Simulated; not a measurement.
# How far exchange reaches in BaFeO₃

BaFeO₃, cubic, space group Pm3̄m (No. 221), a = 3.952 Å. The couplings belong to the ferromagnetic state, computed with PBEsol+U (a plane-wave cutoff of 420 eV and 8 × 8 × 8 k-points), with U = 4.5 eV on Fe d; the moments are 3.55 μB on Fe, counted near the atoms alone. They come from small turns of the moments, whose directions were held while everything else could respond. J is defined by E = −Σ J(ij) e(i)·e(j), with unit vectors along the moments and each pair counted twice, so positive values favour parallel moments.

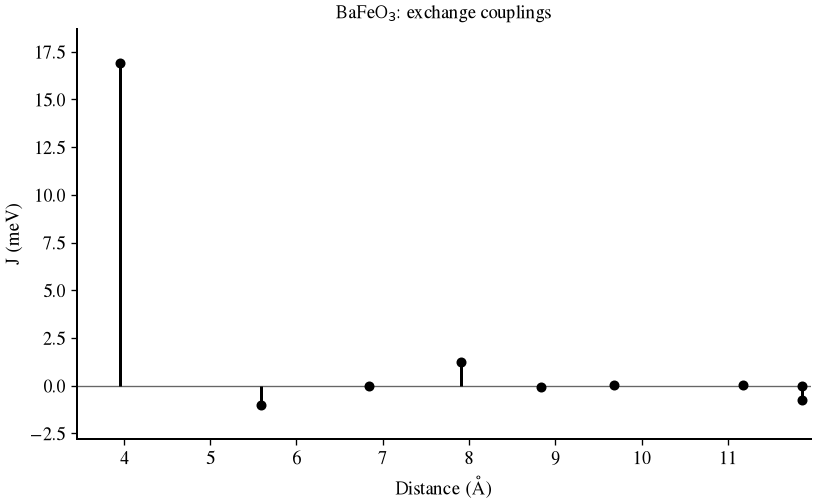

The strongest coupling, 16.9 meV, joins Fe–Fe pairs 3.95 Å apart (6 neighbours) and favours parallel moments. The next strongest, 1.25 meV at 7.90 Å, also favours parallel moments. No pair farther apart than 3.95 Å has more than a tenth of the largest coupling (pairs were taken out to 11.9 Å). Not all pairs are satisfied: 14 % of the summed |J| works against the order that the crystal takes in this run. As a check, the couplings were set against total energies of other collinear orders: the costliest of the three lies 215.5 meV a magnetic atom above this state in self-consistent runs, and 190.1 meV by the couplings. The real crystal takes a spiral order below about 111 K (arXiv:1409.5538); these couplings favour a collinear order instead. The cell is a computed one from the Materials Project, not a measured one.

Run times and hardware (PBEsol+U, spin-polarised, BaFeO3, cutoff 420 eV), all on 4 threads of Arm Neoverse V1, shared host:

| run | atoms | k-mesh | wall time |
| --- | --- | --- | --- |
| SCF | 10 | 4×8×8 | 4.8 s |
| SCF | 10 | 8×8×4 | 11 s |
| SCF | 10 | 8×4×8 | 13 s |
| SCF, exchange couplings and bands, from a saved state | 5 | 8×8×8 | 64 s |

Each time is that of one step. Some steps read the files of earlier runs, which need not all be listed here.
